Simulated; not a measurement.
# Run report: Li⁺, atomic calculation

System: the Li⁺ ion in the configuration 1s2.
Method: Dirac Kohn-Sham, PBE, spin-unpolarised, spherical densities, finite nucleus (the in-house radial solver).

## Input file
```
Z 3
configuration [He]
relativity Dirac
functional pbe,pbe
spin unpolarised
j_filling energy
nucleus finite rms 2.444 fm
c 137.035999084
```

Energies in input and log are in hartree, lengths in bohr (the nuclear radius in fm).

Hardware: 1 CPU thread, shared host.

## Output
```
1s1/2   1   2.0000          -2.22018676
Etot -7.257556973925826
Ekin 7.217646638047013
Encl -16.092965276493384
Eh 3.279136788936643
Exc -1.6613751244160984
err 1.7611676359635115e-09
it 12
```

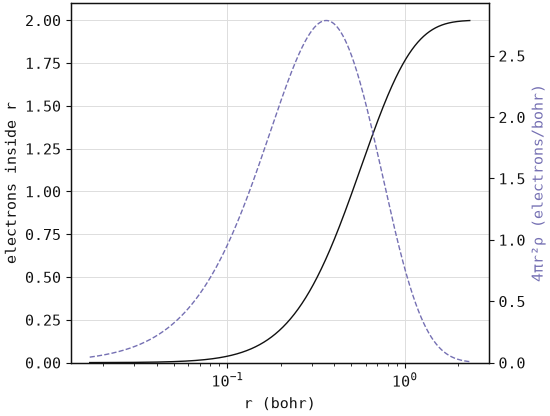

Figure 1. The number of electrons inside radius r (solid) and the radial density 4πr²ρ (dashed). The count levels off at 2 electrons. Half of them lie within 0.506 bohr, 90 % within 1.05 bohr and 99 % within 1.71 bohr. The radial density has a single maximum, so no shell boundary shows.

## Summary

- outcome: converged
- total energy: −7.257557 hartree
- kinetic energy: 7.217647 hartree
- electron–nucleus energy: −16.092965 hartree
- Hartree energy: 3.279137 hartree
- exchange–correlation energy: −1.661375 hartree
- radius at density 0.001 e/bohr³: 1.86 bohr
- SCF iterations: 12

Cost: the run behind this took 0.02 s of wall time on one thread (processor not recorded).
